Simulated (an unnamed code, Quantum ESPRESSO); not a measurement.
# AlN (Fm-3m): from the cell to the phonon bands, part 4 of 4

How does AlN (Fm-3m) vibrate, and is this structure a minimum?

Quantum ESPRESSO 7.5; DFT LDA, scalar-relativistic, plane waves, GBRV ultrasoft pseudopotentials.

So far, lowest frequency on the path (cm⁻¹): step 13 (the dispersion under another sum rule (asr no)) -6.42.

### Step 14. Cross-check with the unnamed code

The same cell goes through another code, with its own cutoff. The potentials differ. Its k mesh is centred on Γ.

This step: DFT LDA, scalar-relativistic, plane waves, PseudoDojo norm-conserving pseudopotentials (unnamed code).

Input file input.yaml:

```yaml
crystal:
  lattice:
    - [-2.008779935, 0.0, 2.008779935]
    - [0.0, 2.008779935, 2.008779935]
    - [-2.008779935, 2.008779935, 0.0]
  atoms:
    - { symbol: Al, position: [0.5, 0.5, 0.5] }
    - { symbol: "N", position: [0.0, 0.0, 0.0] }
kpoints:
  mp_grid: { grid: [8, 8, 8] }
hamiltonian:
  xc: lda
  pseudopotentials: { kind: nc, accuracy: standard }
scf:
  occupations: { method: fixed }
output:
  eigenvalues: true
phonons:
  method: dfpt
  dielectric: true
  rigid_motions: translations
  qmesh: [4, 4, 4]
  temperatures: { t_max: 1000, t_step: 50 }
  qpath:
    path:
      - [[0.0, 0.0, 0.0], [0.0, 0.5, 0.5], [0.0, 0.625, 0.375]]
      - [[-0.375, 0.375, 0.0], [0.0, 0.0, 0.0], [0.0, 0.5, 0.0], [-0.25, 0.5, 0.25], [0.0, 0.5, 0.5]]
    npoints: 12
```

Run with:

```
dft run input.yaml --threads 2 --pin off --max-ram 4096MiB --backend cpu --events-out ev --progress --plain --runs-dir out
```

The log of the run:

```text
Engine: dft, aarch64-unknown-linux-gnu
Pseudopotentials: kind: nc
Pseudopotential: Al, nc, valence charge 3, recommended cutoff 598.650497 eV (normal), Al.nc.paw (PseudoDojo's, or run here from an input of PseudoDojo's; its table is named by hamiltonian.pseudopotentials.accuracy)
Pseudopotential: N, nc, valence charge 5, recommended cutoff 1142.878222 eV (normal), N.nc.paw (PseudoDojo's, or run here from an input of PseudoDojo's; its table is named by hamiltonian.pseudopotentials.accuracy)
Functional definition: SPW92
  exchange = slater_x
  correlation = pw_c
Crystal: 2 atoms, lattice volume = 16.212 Å³
Basis set: ecut = 1142.878222 eV, 1411 PW (Γ), exchange–correlation on 64×64×64 points (8 copies of the dense FFT grid, shifted against one another)
Bands: 8, of which v1, the nominal top of the filled ones, is band 4 counted from 1 (3 counted from 0)
Symmetry: 48 space group operations
k-points: 59 of 512 (irreducible under 8 space group operations, time reversal used)
Non-local potential: Al, projectors of the file, l = 0: 2, l = 1: 2, l = 2: 2
Non-local potential: N, projectors of the file, l = 0: 2, l = 1: 2
Initial density: superposition of atomic densities (chi_scale 0.1, normalization cell, long waves kept (reshape's long-wave potential 0.00 eV rms))
Initial wavefunctions: pseudopotential atomic-orbital guess
Functional: x = slater, c = lda
SCF iter   1: F=—  HF=-350.434827 eV  |F-HF|=—  |Δ(HF+E_count)|=         —  Δρ=1.42e-1  dr2=3.52e0  ethr=3.10e-3  ⟨swp⟩=5.3  Hψ=3268  notcnv=0  defer=100
preconditioner: auto → none  [insulator: Δε(μ)=6.727 eV  Ē_g=17.828 eV  n_scr=0 (ndim 8)  ℏωp=26.1 eV  f_vac=0.000  ε∞_Penn≈3.1]
SCF iter   2: F=—  HF=-349.398987 eV  |F-HF|=—  |Δ(HF+E_count)|=    1.04e0  Δρ=6.19e-2  dr2=3.23e-1  ethr=3.10e-3  ⟨swp⟩=3.0  Hψ=1506  notcnv=0  defer=110
SCF iter   3: F=—  HF=-349.306112 eV  |F-HF|=—  |Δ(HF+E_count)|=   9.29e-2  Δρ=1.90e-2  dr2=2.71e-2  ethr=3.10e-3  ⟨swp⟩=2.4  Hψ=867  notcnv=0  defer=101
SCF iter   4: F=—  HF=-349.299072 eV  |F-HF|=—  |Δ(HF+E_count)|=   7.04e-3  Δρ=6.94e-4  dr2=2.01e-5  ethr=3.39e-4  ⟨swp⟩=2.0  Hψ=598  notcnv=0  defer=112
SCF iter   5: F=—  HF=-349.299088 eV  |F-HF|=—  |Δ(HF+E_count)|=   1.61e-5  Δρ=1.42e-4  dr2=1.39e-6  ethr=2.51e-7  ⟨swp⟩=2.0  Hψ=708  notcnv=0  defer=112
SCF iter   6: F=—  HF=-349.299088 eV  |F-HF|=—  |Δ(HF+E_count)|=   1.85e-7  Δρ=5.31e-6  dr2=3.14e-9  ethr=1.73e-8  ⟨swp⟩=2.2  Hψ=674  notcnv=0  defer=25
SCF iter   7: F=-349.299088 eV  HF=-349.299088 eV  |F-HF|=4.13e-11  |Δ(HF+E_count)|=  1.64e-10  Δρ=6.52e-7  dr2=6.27e-11  ethr=1.25e-12  ⟨swp⟩=9.4  Hψ=3429  notcnv=0
SCF 1 converged in 7 iterations: F = -349.299088 eV  dr2 = 6.27e-11
DFPT response loops at Γ: preconditioner auto → none (the input reference at scf.mixing.eps_inf says where Resta's filter doesn't serve); β = 0.50; Broyden in place of MSR1
── the response to a field inside a basis, on 8×8×8 k-points: an SCF that follows is theirs, and a resumed run solves both again ──
Bands: 5, of which v1, the nominal top of the filled ones, is band 4 counted from 1 (3 counted from 0)
k-points: 60 of 512 (irreducible under 12 space group operations)
Initial density: handed on by an earlier stage of this run
Initial wavefunctions: pseudopotential atomic-orbital guess (no wavefunctions were taken with the density)
Eigensolver: Dense (60 Hₖ)
SCF iter   1: F=—  HF=-349.298655 eV  |F-HF|=—  |Δ(HF+E_count)|=         —  Δρ=8.26e-5  dr2=4.99e-7  ethr=1.00e-1
preconditioner: auto → none  [insulator: Δε(μ)=4.939 eV  Ē_g=13.735 eV  n_scr=0 (ndim 8)  ℏωp=26.1 eV  f_vac=0.001  ε∞_Penn≈4.6]
SCF iter   2: F=-349.298655 eV  HF=-349.298655 eV  |F-HF|=2.68e-8  |Δ(HF+E_count)|=   3.41e-8  Δρ=3.79e-5  dr2=6.27e-8  ethr=6.23e-9
SCF 1 converged in 2 iterations: F = -349.298655 eV  dr2 = 6.27e-8
DFPT response loops at Γ: mixed as the last ones told, above
NSCF: frozen V_eff on 29 k-points
NSCF: frozen V_eff on 576 k-points
DFPT response loops at q = (0, 0, 0.25) (fractional): mixed as the last ones told, above
NSCF: frozen V_eff on 300 k-points
DFPT response loops at q = (0, 0, -0.5) (fractional): mixed as the last ones told, above
NSCF: frozen V_eff on 328 k-points
DFPT response loops at q = (0, 0.25, 0.25) (fractional): mixed as the last ones told, above
NSCF: frozen V_eff on 1024 k-points
DFPT response loops at q = (0, 0.25, -0.5) (fractional): mixed as the last ones told, above
NSCF: frozen V_eff on 576 k-points
DFPT response loops at q = (0, 0.25, -0.25) (fractional): mixed as the last ones told, above
NSCF: frozen V_eff on 190 k-points
DFPT response loops at q = (0, -0.5, -0.5) (fractional): mixed as the last ones told, above
NSCF: frozen V_eff on 328 k-points
DFPT response loops at q = (0.25, -0.5, -0.25) (fractional): mixed as the last ones told, above
SCF converged after 7 iterations
Free energy (F): -349.299088 eV
Harris-Foulkes:  -349.299088 eV  (|F-HF|=4.13e-11)
Internal energy: -349.299088 eV  (E = F + TS)
E sigma→0 (E₀):  -349.299088 eV
Fermi energy:    11.173323 eV
--- Per-component energies (eV) ---
  E_band       = 38.273818
  E_kinetic    = 228.247006
  E_local      = -161.090528  (includes V_loc(G=0)·N_el)
  E_nonlocal   = -21.139350
  E_hartree    = 60.154925
  E_xc         = -117.523940
  E_vxc        = -128.053053  (∫ρ·V_xc dr)
  E_ewald      = -337.947201
  E_smearing   = -0.000000  (= −TS)
  E_closure    = 0.000000  (closes the sum)
  Σ components = -349.299088   (vs F -349.299088, Δ=0.00e0)
--- Band table (eV; the first three rows and the last of 59) ---
  k-point 0: bands = ["-6.3922", "11.1733", "11.1733", "11.1733", "17.2259", "23.3381", "23.3381", "23.3381"]
  k-point 1: bands = ["-6.0638", "9.6930", "10.9818", "10.9818", "18.0286", "22.1842", "23.7649", "23.7649"]
  k-point 2: bands = ["-5.1253", "6.8201", "10.5664", "10.5664", "18.2549", "22.3834", "23.5122", "23.5122"]
  k-point 58: bands = ["-1.9276", "3.6399", "8.3163", "8.3163", "15.8397", "16.4044", "25.2785", "28.4237"]
--- Phonons (Γ-DFPT): 2 representative perturbations + reference, on 59 of 512 k-points (Σ response iterations 5) ---
  k mesh reduced under 8 symmetry operations, with k and −k counted as one. Each operation leaves every solved perturbation unchanged. A smaller set is not considered because the run solves the response to a homogeneous field
  ASR residual: 3.146e-4 → 0.000e0 eV/Å²; symmetrization residual: 3.046e-7 eV/Å²
  ASR residual per site (eV/Å²): 4.59e-5 3.15e-4
  Γ frequencies (cm⁻¹): 0.00 0.00 0.00 470.67 470.67 470.67
  ε∞ (high-frequency dielectric tensor):
        4.985193    -0.000000    -0.000000
       -0.000000     4.985193    -0.000000
       -0.000000    -0.000000     4.985193
  ε⁰ (static dielectric tensor: ions relaxed, cell fixed):
       17.790458     0.000000    -0.000000
        0.000000    17.790458     0.000000
       -0.000000     0.000000    17.790458
  ε⁰ − ε∞ (ionic part):
       12.805265     0.000000    -0.000000
        0.000000    12.805265     0.000000
       -0.000000     0.000000    12.805265
  softest optical mode at Γ: 470.67 cm⁻¹; the repairs (sum rule, projections) moved no ω² at Γ by more than (2.48 cm⁻¹)²
  Born effective charges Z* (e; rows j = field, columns β = displacement):
    site 0:
         2.93552   -0.00000   -0.00000
         0.00000    2.93552   -0.00000
        -0.00000    0.00000    2.93552
    site 1:
        -2.93552    0.00000    0.00000
        -0.00000   -2.93552    0.00000
         0.00000   -0.00000   -2.93552
  Z* charge neutrality: 5.351e-5 e pre-enforcement
  solved inside a basis spanned on kpoints, on 8×8×8 k-points, its susceptibility summed on 14×14×14: ε∞ is read to err by 1.2e-2, Z* by 9.2e-3 e (field_mesh: kpoints solves on kpoints); Z* is corrected for what the basis lacks
  optical modes at Γ without the LO–TO term, one row a degenerate level:
      ω (cm⁻¹)  modes    IR ((D/Å)²/amu)
        470.67      3            64.6850
  optical modes at Γ + LO–TO along q̂ = [1.0000, 0.0000, 0.0000]:
      ω (cm⁻¹)  modes    IR ((D/Å)²/amu)
        470.67      2            43.1233
        889.13      1            21.5617
  optical modes at Γ + LO–TO along q̂ = [0.0000, 1.0000, 0.0000]:
      ω (cm⁻¹)  modes    IR ((D/Å)²/amu)
        470.67      2            43.1233
        889.13      1            21.5617
  optical modes at Γ + LO–TO along q̂ = [0.0000, 0.0000, 1.0000]:
      ω (cm⁻¹)  modes    IR ((D/Å)²/amu)
        470.67      2            43.1233
        889.13      1            21.5617
--- Phonons (arbitrary-q DFPT): 8 irreducible q on the 4×4×4 mesh ---
  q = [0.0000, 0.0000, 0.0000] (star 1, of the zone-centre solve; hermiticity 8.11e-8, symmetrization 2.13e-15): 0.00 0.00 0.00 470.67 470.67 470.67
  q = [0.0000, 0.0000, 0.2500] (star 8, 2 solved perturbations on 288 of 512 k-point pairs; hermiticity 4.37e-8, symmetrization 2.97e-12): 217.37 217.37 431.42 469.71 469.71 855.22
  q = [0.0000, 0.0000, -0.5000] (star 4, 2 solved perturbations on 150 of 512 k-point pairs; hermiticity 1.20e-10, symmetrization 6.01e-11): 306.40 306.40 453.92 453.92 681.82 758.88
  q = [0.0000, 0.2500, 0.2500] (star 6, 4 solved perturbations in 528 linear systems a pass and spin channel, the states on 164 of 512 k-point pairs; hermiticity 5.56e-8, symmetrization 1.93e-10): 273.27 273.27 383.02 527.83 527.83 788.54
  q = [0.0000, 0.2500, -0.5000] (star 24, 4 solved perturbations in 1600 linear systems a pass and spin channel, the states on 512 of 512 k-point pairs; hermiticity 2.50e-8, symmetrization 7.00e-12): 320.29 368.54 512.97 526.75 608.09 735.34
  q = [0.0000, 0.2500, -0.2500] (star 12, 4 solved perturbations in 904 linear systems a pass and spin channel, the states on 288 of 512 k-point pairs; hermiticity 6.85e-8, symmetrization 1.76e-10): 288.96 376.16 475.25 505.10 611.67 762.70
  q = [0.0000, -0.5000, -0.5000] (star 3, 4 solved perturbations in 308 linear systems a pass and spin channel, the states on 95 of 512 k-point pairs; hermiticity 5.82e-8, symmetrization 1.76e-11): 332.99 332.99 472.01 575.35 575.35 729.35
  q = [0.2500, -0.5000, -0.2500] (star 6, 4 solved perturbations in 502 linear systems a pass and spin channel, the states on 164 of 512 k-point pairs; hermiticity 5.52e-8, symmetrization 1.14e-10): 393.21 422.45 422.45 603.30 670.13 670.13
  sum rule: each row above includes the acoustic sum rule's correction from the zone centre's row sums; it moved no ω² by more than (2.47 cm⁻¹)²
  mesh force constants: q→R imaginary residual 1.66e-18; ASR residual 3.146e-4 → 0.000e0 eV/Å²; symmetrization residual 1.421e-14 eV/Å²
  interpolated dispersion: 75 rows × 6 modes
  density of states and harmonic sums: on the 28×28×28 q-mesh, interpolated from the force constants of a 4×4×4 supercell (with the dipole–dipole term)
  largest difference from the sums on the solved wave vectors: F 6.23e-3 eV, S 1.04e-5 and C_V 3.91e-6 eV/K
  zero-point energy: 0.184097 eV/cell   skipped modes (ω ≤ 0): 3   left out of the sums: 2.28e-5 of the cell's modes: C_V's classical limit lies that fraction below 3 k_B per atom; for a crystal, a wire or a layer, F and S can be off by more, and a phonons.interpolated_qmesh denser along its periods is the remedy for the sampling
```

Elapsed: 67 s, on 2 threads of Arm Neoverse V2, shared host; peak memory 0.82 GiB.

This step gave:

| Item | Value |
| --- | --- |
| gap on the k-mesh | 4.666 eV |
| sum-rule residual before enforcement | 3.15e-4 eV/Å² |
| miss of the charge sum rule | 5.35e-5 e |
| estimated error of the dielectric tensor | 0.01226 |
| estimated error of the Born charges | 0.009231 e |
| lowest frequency on the path | 0 cm⁻¹ |
| mean frequency | 495 cm⁻¹ |
| Debye temperature (second moment) | 968 K |
| logarithmic mean frequency | 466.1 cm⁻¹ |
| highest optical zone-centre mode (no LO-TO term) | 470.7 cm⁻¹ |
| lowest optical zone-centre mode | 470.7 cm⁻¹ |
| mean high-frequency dielectric constant | 4.985 |
| largest Born charge in size (third of the trace) | 2.936 e |
| mean static dielectric constant | 17.79 |

Transverse modes. Infrared lines, with heights relative to the strongest:

```
position (cm⁻¹)  label  IR intensity ((D/Å)²/amu), degenerate modes summed, relative
            471    T1u                                                           100
```

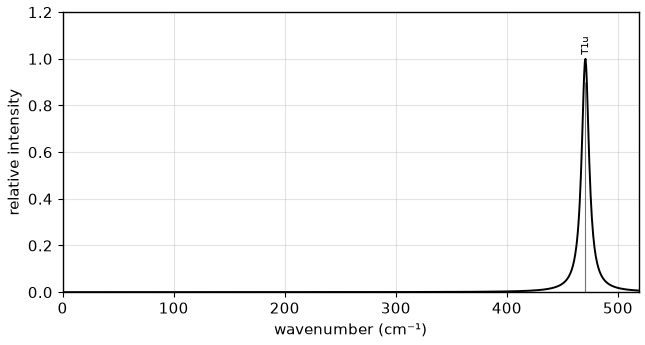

The infrared spectrum, broadened with Lorentzians of width 8 cm⁻¹; bars mark the lines.

### Step 15. Side by side: QE GBRV and the unnamed code, PseudoDojo

Worked out from the results:

| Item | Value |
| --- | --- |
| root-mean-square difference | 3.67 cm⁻¹ |
| largest difference | 7.24 cm⁻¹ |
| root-mean-square difference on the path | 3.3 cm⁻¹ |
| largest difference on the path | 7.5 cm⁻¹ |

The 12 of 45 modes that differ most. Frequencies side by side:

```
q (reciprocal lattice)  mode  QE GBRV (cm⁻¹)  unnamed, PseudoDojo (cm⁻¹)
                 0 0 0     4           476.5                      470.7
                 0 0 0     5           476.5                      470.7
                 0 0 0     6           476.5                      470.7
              0 0 0.25     4             475                      469.7
              0 0 0.25     5             475                      469.7
              0 0 -0.5     3           458.4                      453.9
           0 0.25 0.25     3           390.3                        383
           0 0.25 0.25     4           532.9                      527.8
           0 0.25 0.25     5           532.9                      527.8
           0 0.25 -0.5     3           518.9                        513
          0 0.25 -0.25     1           293.6                        289
          0 0.25 -0.25     4           510.5                      505.1
```

The two runs side by side. Further quantities:

```
                                                                               quantity  QE GBRV  unnamed, PseudoDojo
                                                                                mean ε∞    5.109               4.985
largest Born charge in size (e; the first before, the second after the charge sum rule)    2.973               2.935
```

At the solved wavevectors the largest difference (acoustic modes at Γ apart) is 0.8 % of the highest mode; ε∞ differs by 2.5 %.

### Step 16. Results

```json
{
  "space group after relaxation": "Fm-3m",
  "volume per atom": "8.11 Å³",
  "gap on the k-mesh": "4.57 eV",
  "highest optical zone-centre mode (no LO-TO term)": "476.5 cm⁻¹",
  "highest mode moved by the LO-TO term": "891.1 cm⁻¹",
  "mean high-frequency dielectric constant": "5.11",
  "largest Born charge in size (third of the trace)": "2.97 e",
  "mean static dielectric constant": "17.9",
  "q mesh": "4×4×4",
  "lowest mode on the q mesh (acoustic ones at the zone centre apart)": "219.5 cm⁻¹",
  "zero-point energy per atom": "92.6 meV",
  "heat capacity at 300 K": "15.9 J/(mol atoms K)",
  "vibrational entropy at 300 K": "10.1 J/(mol atoms K)",
  "imaginary modes on the q mesh": "none",
  "largest difference from the unnamed code, PseudoDojo": "7.24 cm⁻¹"
}
```

**Reading.** AlN (Fm-3m) is dynamically stable on the 4×4×4 mesh; its spectrum reaches 891 cm⁻¹. At the LDA level the optical modes of AlN (Fm-3m) at the zone centre (no LO-TO term) lie at 477 cm⁻¹. Along the directions run, the highest mode that the macroscopic field moves lies at 891 cm⁻¹. Lattice motion raises the mean dielectric constant from 5.109 to 17.87. The Born charge of Al is 2.960 e against a formal charge of +3, close to the ionic value. The Lyddane-Sachs-Teller relation holds: (ωLO/ωTO)² is 3.50 and ε₀/ε∞ is 3.50. QE GBRV and the unnamed code, PseudoDojo differ by 3.7 cm⁻¹ in the root mean square and by 7.2 cm⁻¹ at most, 0.8 % of the highest mode compared (acoustic modes at Γ left out; ph.x's values are those before the sum rule); the two use different potentials, and the cell was not relaxed for the second set. These are harmonic frequencies at zero temperature: anharmonic shifts and linewidths and thermal expansion are left out. The LDA runs differ in the fit of the correlation energy, Perdew-Zunger in some and Perdew-Wang in others. The structure comes from a database and need not be the phase that is stable at ambient conditions.

[Host names and launcher messages were left out of these logs when they were recorded.]

[Logs are printed without paths, hosts, clocks, repeated set-up lines and the standing remarks that a program may print on its own settings, such as how far it seeks lower states.]

[Hosts, paths, dates, database ids (printed as entryN), source tags and the programs' standing remarks are cut or masked in the printed files.]
